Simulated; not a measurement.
# Phonon dispersion of LaPtGe

LaPtGe (space group I4₁md, No. 109); a = 4.243 Å and c = 14.948 Å. The phonons were computed with PBEsol from force constants that density-functional perturbation theory gave on 3 × 3 × 3 wavevectors (a plane-wave cutoff of 420 eV and 9 × 9 × 9 k-points), at the computed lattice constants. Dots mark the points of the path between which the lines are smooth curves.

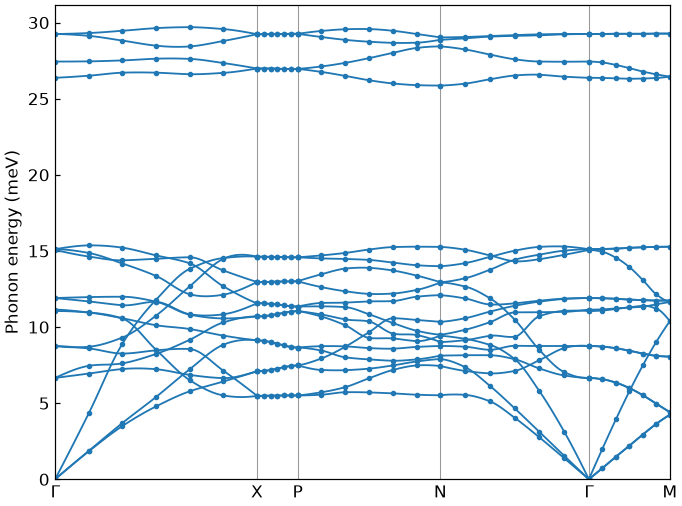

The primitive cell holds six atoms, which makes 18 branches: three acoustic ones and 15 optical ones. A gap from 15.4 to 25.9 meV parts the lower 14 branches from the upper 4 on these lines. Along Γ–M, for example, the two lowest branches coincide: they are the transverse acoustic pair, which reaches 4.2 meV at M.

The run (DFPT phonons and electron-phonon coupling, PBEsol, LaGePt, 6 atoms, k-mesh 9×9×9, cutoff 420 eV, q-mesh 3×3×3, dense mesh 16×16×16) took 3.3 min on 1 × NVIDIA GB200 with 16 threads of Arm Neoverse V2, shared host.
